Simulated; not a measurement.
**Si2PH9: nudged elastic band**

- system: Si2PH9
- method: RKS PBE0-D4/def2-SVP

Figures and captions count atoms from 1; the log counts them from 0 in places.

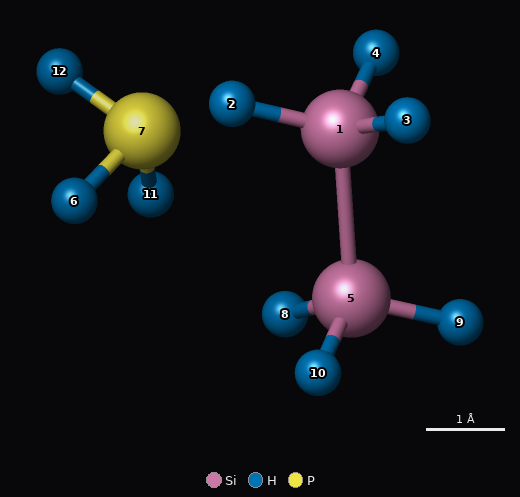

**Figure 1.** The input geometry (ball-and-stick view, seen at a tilt; atoms are numbered from 1 in the order of the input).

## Input
```yaml
crystal:
  periodic: [false, false, false]
  atoms:
    - {symbol: Si, position_ang: [-0.214929, -1.220737, -1.327241]}
    - {symbol: H, position_ang: [1.011982, -0.511504, -1.776188]}
    - {symbol: H, position_ang: [-0.237248, -2.566757, -1.965905]}
    - {symbol: H, position_ang: [-1.414681, -0.466186, -1.771460]}
    - {symbol: Si, position_ang: [-0.210259, -1.508390, 0.994428]}
    - {symbol: H, position_ang: [1.446372, 2.147473, 0.525235]}
    - {symbol: P, position_ang: [0.150969, 2.373883, -0.008138]}
    - {symbol: H, position_ang: [-0.170085, -0.208501, 1.717394]}
    - {symbol: H, position_ang: [-1.434512, -2.240173, 1.418947]}
    - {symbol: H, position_ang: [0.978690, -2.304558, 1.404124]}
    - {symbol: H, position_ang: [-0.373205, 2.817992, 1.233387]}
    - {symbol: H, position_ang: [0.466806, 3.687457, -0.444583]}
basis:
  gaussian: {orbitals: def2-SVP}
hamiltonian: {xc: pbe0, dispersion: d4}
neb:
  images: 5
  climbing: true
  max_iterations: 40
  initial_path: idpp
  final_atoms:
    - {symbol: Si, position_ang: [-1.303300, 0.066963, -0.548305]}
    - {symbol: H, position_ang: [2.965440, 0.242270, 0.860609]}
    - {symbol: H, position_ang: [-1.503572, -0.486112, -1.916828]}
    - {symbol: H, position_ang: [-2.641575, 0.384792, 0.022041]}
    - {symbol: Si, position_ang: [-0.250154, -1.523319, 0.805054]}
    - {symbol: H, position_ang: [2.760231, 0.948078, 0.991438]}
    - {symbol: P, position_ang: [-0.106750, 1.983855, -0.534544]}
    - {symbol: H, position_ang: [-0.051544, -0.978593, 2.174589]}
    - {symbol: H, position_ang: [-1.079452, -2.755929, 0.891471]}
    - {symbol: H, position_ang: [1.077048, -1.883535, 0.237516]}
    - {symbol: H, position_ang: [-0.799290, 2.548817, -1.639313]}
    - {symbol: H, position_ang: [0.932818, 1.452713, -1.343729]}
```

Run on 4 threads of Intel Xeon @ 2.50GHz, 15 GiB of memory available, shared host.

Launch command:
```bash
dft run in.yaml --threads 4 --pin off --events-out ev --progress --plain --max-ram 9574MiB
```

## The program's output
```
Functional definition: PBE0
  name "PBE0"
  cite "Adamo & Barone, J. Chem. Phys. 110, 6158 (1999) doi:10.1063/1.478522"
  cite "Perdew, Burke & Ernzerhof, Phys. Rev. Lett. 77, 3865 (1996) doi:10.1103/PhysRevLett.77.3865"
  parent pbe
  parameter a = 0.25
  parameter kappa = 0.804
  parameter beta = 0.06672455060314922
  exchange = (1 - a)*pbe_x(kappa = kappa, mu = beta*pi^2/3) + a*exact_x
  correlation = pbe_c(beta = beta)
1025 factors; integrals over basis functions are off by at most 2.3e-4 eV
mean field evaluation 1: about -25170.9907 eV, gradient 1.0e1 eV
mean field evaluation 2: about -25171.3314 eV, gradient 4.7e0 eV
mean field evaluation 4: about -25171.4017 eV, gradient 2.2e-1 eV
mean field evaluation 8: about -25171.4012 eV, gradient 7.3e-4 eV
mean field -25171.40117078 eV, -925.0319312378 hartree, gradient 3.6e-5 eV, S^2 0.000000; 0 other end points of the search recorded, 0 dependent functions left out
the calculation of the forces begins
reference -25171.40120085 eV, -925.0319323428 hartree; 26, 26 occupied and 73, 73 virtual orbitals, 1025 factors
1022 factors; integrals over basis functions are off by at most 6.4e-4 eV
mean field evaluation 16: about -25171.3138 eV, gradient 3.0e-1 eV
mean field -25171.31211519 eV, -925.0286585053 hartree, gradient 2.5e-5 eV, S^2 0.000000; 0 other end points of the search recorded, 0 dependent functions left out
[... from here on the field's lines of each further geometry are left out, up to the last ...]
WARN: NEB end point (image 0): max|allowed force component| = 2.168e-1 eV/Å (the criterion of neb.relax_end_points is 1.000e-2). That is over neb.f_tol: it is no minimum, so the barrier can be far off. Relax it first
WARN: NEB end point (image 6): max|allowed force component| = 5.133e-1 eV/Å (the criterion of neb.relax_end_points is 1.000e-2). That is over neb.f_tol: it is no minimum, so the barrier can be far off. Relax it first
NEB iter   1: max|band force component| = 4.146e0 eV/Å  barrier→ = 6.9362 eV  barrier← = 6.8676 eV  Δτ_max = 0.2000 Å  (162 SCF iters)
NEB iter   2: max|band force component| = 4.050e0 eV/Å  barrier→ = 5.5720 eV  barrier← = 5.5034 eV  Δτ_max = 0.2000 Å  (133 SCF iters)
NEB iter   3: max|band force component| = 3.960e0 eV/Å  barrier→ = 4.3337 eV  barrier← = 4.2651 eV  Δτ_max = 0.1009 Å  (127 SCF iters)
NEB iter   4: max|band force component| = 3.924e0 eV/Å  barrier→ = 3.8304 eV  barrier← = 3.7618 eV  Δτ_max = 0.2000 Å  (112 SCF iters)
NEB iter   5: max|band force component| = 2.307e0 eV/Å  barrier→ = 3.1828 eV  barrier← = 3.1142 eV  Δτ_max = 0.2000 Å  (114 SCF iters)
NEB iter   6: max|band force component| = 7.352e0 eV/Å  barrier→ = 2.3192 eV  barrier← = 2.2506 eV  Δτ_max = 0.1011 Å  (118 SCF iters)
NEB iter   7: max|band force component| = 3.645e0 eV/Å  barrier→ = 1.9038 eV  barrier← = 1.8352 eV  Δτ_max = 0.2000 Å  (110 SCF iters)
NEB iter   8: max|band force component| = 9.780e-1 eV/Å  barrier→ = 1.5791 eV  barrier← = 1.5105 eV  Δτ_max = 0.2000 Å  (114 SCF iters)
NEB iter   9: max|band force component| = 5.189e-1 eV/Å  barrier→ = 1.3907 eV  barrier← = 1.3221 eV  Δτ_max = 0.2000 Å  (108 SCF iters)
NEB iter  10: max|band force component| = 1.073e0 eV/Å  barrier→ = 1.1248 eV  barrier← = 1.0562 eV  CI = image 3  Δτ_max = 0.2000 Å  (109 SCF iters)
NEB iter  11: max|band force component| = 1.295e0 eV/Å  barrier→ = 1.4352 eV  barrier← = 1.3666 eV  CI = image 3  Δτ_max = 0.2000 Å  (108 SCF iters)
NEB iter  12: max|band force component| = 1.823e0 eV/Å  barrier→ = 1.8922 eV  barrier← = 1.8236 eV  CI = image 3  Δτ_max = 0.2000 Å  (111 SCF iters)
NEB iter  13: max|band force component| = 1.372e0 eV/Å  barrier→ = 2.1573 eV  barrier← = 2.0887 eV  CI = image 3  Δτ_max = 0.2000 Å  (114 SCF iters)
NEB iter  14: max|band force component| = 6.136e-1 eV/Å  barrier→ = 2.4772 eV  barrier← = 2.4086 eV  CI = image 3  Δτ_max = 0.1898 Å  (112 SCF iters)
NEB iter  15: max|band force component| = 6.075e-1 eV/Å  barrier→ = 2.4818 eV  barrier← = 2.4132 eV  CI = image 3  Δτ_max = 0.1006 Å  (111 SCF iters)
NEB iter  16: max|band force component| = 4.292e-1 eV/Å  barrier→ = 2.4414 eV  barrier← = 2.3728 eV  CI = image 3  Δτ_max = 0.1002 Å  (103 SCF iters)
NEB iter  17: max|band force component| = 2.261e-1 eV/Å  barrier→ = 2.4384 eV  barrier← = 2.3698 eV  CI = image 3  Δτ_max = 0.1000 Å  (107 SCF iters)
NEB iter  18: max|band force component| = 2.484e-1 eV/Å  barrier→ = 2.4275 eV  barrier← = 2.3589 eV  CI = image 3  Δτ_max = 0.1001 Å  (105 SCF iters)
NEB iter  19: max|band force component| = 1.207e-1 eV/Å  barrier→ = 2.4223 eV  barrier← = 2.3537 eV  CI = image 3  Δτ_max = 0.1570 Å  (107 SCF iters)
NEB iter  20: max|band force component| = 9.624e-2 eV/Å  barrier→ = 2.4173 eV  barrier← = 2.3487 eV  CI = image 3  Δτ_max = 0.0805 Å  (107 SCF iters)
NEB iter  21: max|band force component| = 9.365e-2 eV/Å  barrier→ = 2.4161 eV  barrier← = 2.3475 eV  CI = image 3  Δτ_max = 0.0402 Å  (106 SCF iters)
NEB iter  22: max|band force component| = 9.286e-2 eV/Å  barrier→ = 2.4131 eV  barrier← = 2.3445 eV  CI = image 3  Δτ_max = 0.0401 Å  (107 SCF iters)
NEB iter  23: max|band force component| = 6.724e-2 eV/Å  barrier→ = 2.4123 eV  barrier← = 2.3437 eV  CI = image 3  Δτ_max = 0.0401 Å  (106 SCF iters)
NEB iter  24: max|band force component| = 5.640e-2 eV/Å  barrier→ = 2.4115 eV  barrier← = 2.3429 eV  CI = image 3  Δτ_max = 0.0401 Å  (106 SCF iters)
the calculation of the forces begins
reference -25169.50287874 eV, -924.9621702920 hartree; 26, 26 occupied and 73, 73 virtual orbitals, 1025 factors
these checks for a lower state are left out or cut short: stability, starts, cluster_reference, orbital_swaps, neighbouring_geometries, increment
1026 factors; integrals over basis functions are off by at most 1.4e-3 eV
mean field -25168.95413842 eV, -924.9420044571 hartree, gradient 8.5e-7 eV, S^2 0.000000; 0 other end points of the search recorded, 0 dependent functions left out
the calculation of the forces begins
reference -25168.95416811 eV, -924.9420055480 hartree; 26, 26 occupied and 73, 73 virtual orbitals, 1026 factors
NEB iter  25: max|band force component| = 4.022e-2 eV/Å  barrier→ = 2.4107 eV  barrier← = 2.3421 eV  CI = image 3  CI's point: of a kind that is not told: the force calls were inconclusive, a negative curvature could not be distinguished from the path's own, the only one lies far off the path, or fixed occupations may fill a level only in part  Δτ_max = 0.0000 Å  (2326 SCF iters)
```

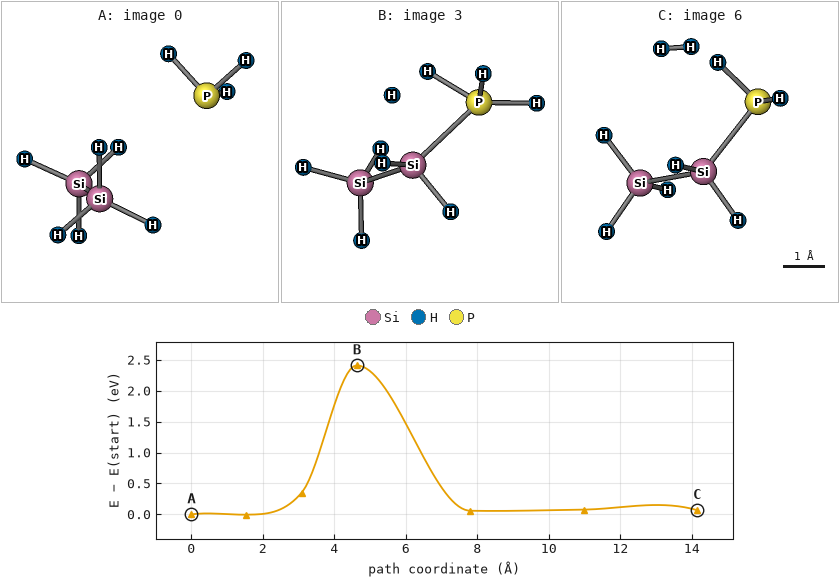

**Figure 2.** Images of the last band (counted from 0; ball-and-stick, seen at a tilt) above the energy along the path; the line is a cubic interpolation that uses the forces. The highest image is number 3, 2.411 eV above the start and 2.342 eV above the end (the climbing image); the end lies 0.069 eV above the start. The path is 14.15 Å long. The band converged in 25 iterations. The end points carry forces over 0.1 eV/Å, so they aren't fully relaxed minima and the barriers are approximate.

```
Total energy: -25169.19402640 eV, -924.9508201778 hartree
Atom 0 at    -0.447665    -0.358493    -0.797455 Å, force    -0.001577     0.009969    -0.002725 eV/Å
Atom 1 at     1.302780     0.157545    -0.495725 Å, force     0.024822     0.013378    -0.009692 eV/Å
Atom 2 at    -0.025740    -1.035671    -2.070845 Å, force     0.000168     0.007072     0.007649 eV/Å
Atom 3 at    -1.936685    -0.194379    -1.018661 Å, force     0.005347     0.004705     0.000415 eV/Å
Atom 4 at    -0.078017    -1.593605     1.155348 Å, force     0.001859     0.009155    -0.004500 eV/Å
Atom 5 at     1.342794     1.253518     0.146594 Å, force    -0.005393    -0.029253    -0.004871 eV/Å
Atom 6 at     0.001975     1.901311    -0.221967 Å, force    -0.017843    -0.014142     0.014607 eV/Å
Atom 7 at     0.390131    -0.649060     2.219390 Å, force     0.001167     0.004161    -0.000705 eV/Å
Atom 8 at    -1.293445    -2.306286     1.659356 Å, force    -0.001011     0.002539     0.003828 eV/Å
Atom 9 at     0.999865    -2.595631     0.894825 Å, force    -0.004605    -0.003266     0.002621 eV/Å
Atom 10 at    -0.778579     3.112879     0.007443 Å, force    -0.005532    -0.004189    -0.004630 eV/Å
Atom 11 at     0.522484     2.307873    -1.478302 Å, force     0.002597    -0.000128    -0.001997 eV/Å
Dipole moment:     0.001273     0.450398    -0.002213 e Å
```

## The last band as extended XYZ (Å, eV, eV/Å)
```
12
Properties=species:S:1:pos:R:3:forces:R:3 image=0 energy=-25171.60465
Si   -0.2149   -1.2207   -1.3272   -0.0007   0.0334   0.0560
H     1.0120   -0.5115   -1.7762    0.1266   0.0644  -0.0374
H    -0.2372   -2.5668   -1.9659   -0.0027  -0.1328  -0.0506
H    -1.4147   -0.4662   -1.7715   -0.1215   0.0715  -0.0356
Si   -0.2103   -1.5084    0.9944   -0.0010   0.0158  -0.0710
H     1.4464    2.1475    0.5252    0.1718  -0.0303   0.0685
P     0.1510    2.3739   -0.0081   -0.1342  -0.2168  -0.1622
H    -0.1701   -0.2085    1.7174    0.0040   0.1325   0.0652
H    -1.4345   -2.2402    1.4189   -0.1212  -0.0733   0.0381
H     0.9787   -2.3046    1.4041    0.1186  -0.0810   0.0371
H    -0.3732    2.8180    1.2334   -0.0739   0.0548   0.1586
H     0.4668    3.6875   -0.4446    0.0341   0.1616  -0.0667
12
Properties=species:S:1:pos:R:3:forces:R:3 image=1 energy=-25171.60961
Si   -0.1870   -1.0585   -1.1815   -0.0006  -0.0023  -0.0001
H     0.9773   -0.1785   -1.5122   -0.0003  -0.0023  -0.0034
H    -0.0835   -2.2919   -2.0254   -0.0013  -0.0045   0.0005
H    -1.4575   -0.3540   -1.5267    0.0004  -0.0014  -0.0021
Si   -0.1407   -1.6994    1.0739    0.0021   0.0024  -0.0011
H     1.3476    2.3128    0.5528    0.0003   0.0030   0.0000
P    -0.0221    2.3233    0.1502    0.0028   0.0019  -0.0004
H    -0.1329   -0.5212    1.9921   -0.0011   0.0010  -0.0012
H    -1.3367   -2.5438    1.3822   -0.0006   0.0001  -0.0009
H     1.0877   -2.5151    1.3313   -0.0003   0.0005   0.0021
H    -0.3082    3.5377    0.8451   -0.0003  -0.0012   0.0031
H     0.2558    2.9886   -1.0818   -0.0011   0.0029   0.0035
12
Properties=species:S:1:pos:R:3:forces:R:3 image=2 energy=-25171.25308
Si   -0.2556   -0.7539   -0.9736    0.0845  -0.2100  -0.0733
H     0.9544    0.1379   -0.9508   -0.1815  -0.0225  -0.2751
H     0.0244   -1.6732   -2.1105   -0.0207  -0.3652  -0.0154
H    -1.5934   -0.1423   -1.2276    0.1508   0.0367  -0.0776
Si   -0.0935   -1.7432    1.1359    0.0031  -0.0537   0.0062
H     1.1544    1.9297    0.4643   -0.0620   0.3390   0.1375
P    -0.1515    2.1466   -0.0702   -0.0769   0.1229   0.0505
H     0.2615   -0.6996    2.1503   -0.0317  -0.0148  -0.0391
H    -1.3330   -2.4444    1.5816   -0.0180  -0.0455   0.0018
H     1.0374   -2.7163    1.0532    0.0125  -0.0744   0.0900
H    -0.3505    3.5001    0.3181    0.2447   0.2232   0.1598
H     0.3454    2.4585   -1.3708   -0.1047   0.0643   0.0347
12
Properties=species:S:1:pos:R:3:forces:R:3 image=3 energy=-25169.19400
Si   -0.4477   -0.3585   -0.7975   -0.0016   0.0100  -0.0027
H     1.3028    0.1575   -0.4957    0.0248   0.0134  -0.0097
H    -0.0257   -1.0357   -2.0708    0.0002   0.0071   0.0076
H    -1.9367   -0.1944   -1.0187    0.0053   0.0047   0.0004
Si   -0.0780   -1.5936    1.1553    0.0019   0.0092  -0.0045
H     1.3428    1.2535    0.1466   -0.0054  -0.0293  -0.0049
P     0.0020    1.9013   -0.2220   -0.0178  -0.0141   0.0146
H     0.3901   -0.6491    2.2194    0.0012   0.0042  -0.0007
H    -1.2934   -2.3063    1.6594   -0.0010   0.0025   0.0038
H     0.9999   -2.5956    0.8948   -0.0046  -0.0033   0.0026
H    -0.7786    3.1129    0.0074   -0.0055  -0.0042  -0.0046
H     0.5225    2.3079   -1.4783    0.0026  -0.0001  -0.0020
12
Properties=species:S:1:pos:R:3:forces:R:3 image=4 energy=-25171.54614
Si   -0.7491   -0.0919   -0.7098    0.0027  -0.0060   0.0283
H     2.8418   -0.3301   -0.5924    0.0353  -0.0454  -0.0082
H    -0.0561   -0.7196   -1.8774    0.0006   0.0099   0.0027
H    -2.2206   -0.0924   -0.9826   -0.0106   0.0029   0.0002
Si   -0.3014   -1.3218    1.2420    0.0075   0.0088  -0.0249
H     2.5404    0.3651   -0.5220   -0.0013   0.0294  -0.0014
P     0.0877    2.0056   -0.4461    0.0073  -0.0032  -0.0219
H    -0.5981   -0.4805    2.4422   -0.0128   0.0053   0.0105
H    -1.1586   -2.5459    1.2923   -0.0016  -0.0071  -0.0029
H     1.1342   -1.7339    1.2870   -0.0072   0.0128   0.0025
H    -0.9418    2.4058    0.4591   -0.0184  -0.0083   0.0102
H    -0.5784    2.5396   -1.5922   -0.0016   0.0011   0.0048
12
Properties=species:S:1:pos:R:3:forces:R:3 image=5 energy=-25171.52757
Si   -1.1533   -0.0751   -0.5013   -0.0252   0.0142   0.0104
H     2.6363    0.1414   -0.9639    0.0040  -0.0011  -0.0025
H    -0.6478   -0.5806   -1.8169    0.0090  -0.0030  -0.0030
H    -2.6446   -0.2008   -0.4965    0.0068  -0.0097  -0.0022
Si   -0.2559   -1.3554    1.2479   -0.0040  -0.0050  -0.0028
H     3.0920    0.4168   -0.4204    0.0001  -0.0028  -0.0073
P    -0.6690    2.1120   -0.1257    0.0145  -0.0113  -0.0016
H    -0.5618   -0.7065    2.5600   -0.0073  -0.0042  -0.0024
H    -0.8383   -2.7327    1.2370    0.0011  -0.0032   0.0022
H     1.2277   -1.4619    1.0970   -0.0006   0.0111   0.0071
H    -0.9164    2.5146   -1.4749   -0.0030   0.0013   0.0068
H     0.7311    1.9284   -0.3425    0.0044   0.0137  -0.0047
12
Properties=species:S:1:pos:R:3:forces:R:3 image=6 energy=-25171.53605
Si   -1.2279   -0.1289   -0.6924    0.0090  -0.0272   0.0401
H     2.8470    0.5499    1.0888    0.1455  -0.5121   0.0867
H    -1.2753   -1.0792   -1.8385   -0.0033  -0.0975  -0.1087
H    -2.6180    0.3238   -0.4097   -0.1285   0.0373   0.0325
Si   -0.3721   -1.2068    1.1985   -0.0067   0.0380  -0.0380
H     2.6410    1.2579    0.9713   -0.1647   0.5133  -0.0882
P    -0.0056    1.7214   -1.1267    0.0309   0.1689   0.1939
H    -0.3266   -0.2642    2.3479    0.0012   0.0963   0.1025
H    -1.2288   -2.3685    1.5606   -0.0855  -0.1067   0.0260
H     1.0059   -1.6992    0.9301    0.1328  -0.0486  -0.0374
H    -0.5520    1.9068   -2.4253   -0.0757   0.0328  -0.1541
H     1.1122    0.9868   -1.6048    0.1450  -0.0946  -0.0552
```

## Summary

- outcome: converged
- highest image above the start: 2.411 eV
- highest image above the end: 2.342 eV
- dipole moment (one image of the band): 2.16 D
- wall time: 5.3 min (CPU time 19 min)
- peak memory: 0.54 GiB
